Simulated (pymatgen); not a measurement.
# NdB₄ with part of its Nd replaced by Dy

NdB₄ in the tetragonal space group P4/mbm, with a = 7.178 Å and c = 4.100 Å. Kinematic patterns for neutrons of 1.1545 Å, with 50 % of the Nd atoms replaced at random by Dy. Each pattern is scaled to its strongest line.

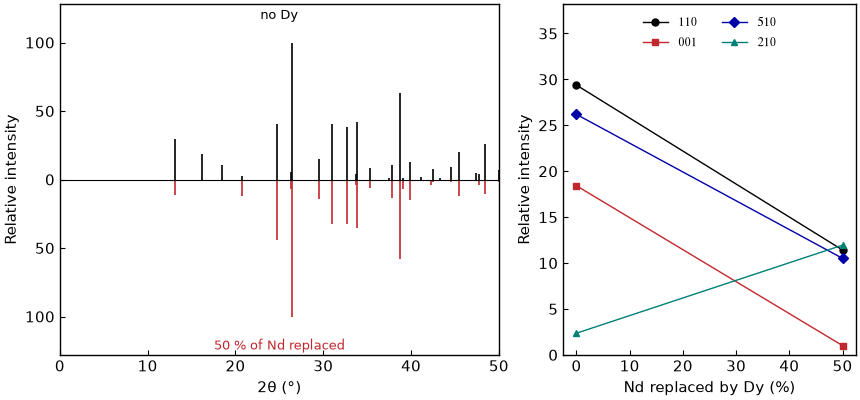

(110) at 13.06° changes most, from 29 % of the strongest line to 11 %. The cell was kept fixed, so the lines stay where they are; in a real solid solution the lattice constants would change too and shift them.

Unless a measurement is named, the values are calculated.

What the underlying runs cost (pymatgen, neutron powder pattern, NdB4): 2 runs, 1.3 s each, on 1 thread of Arm Neoverse V2, shared host.
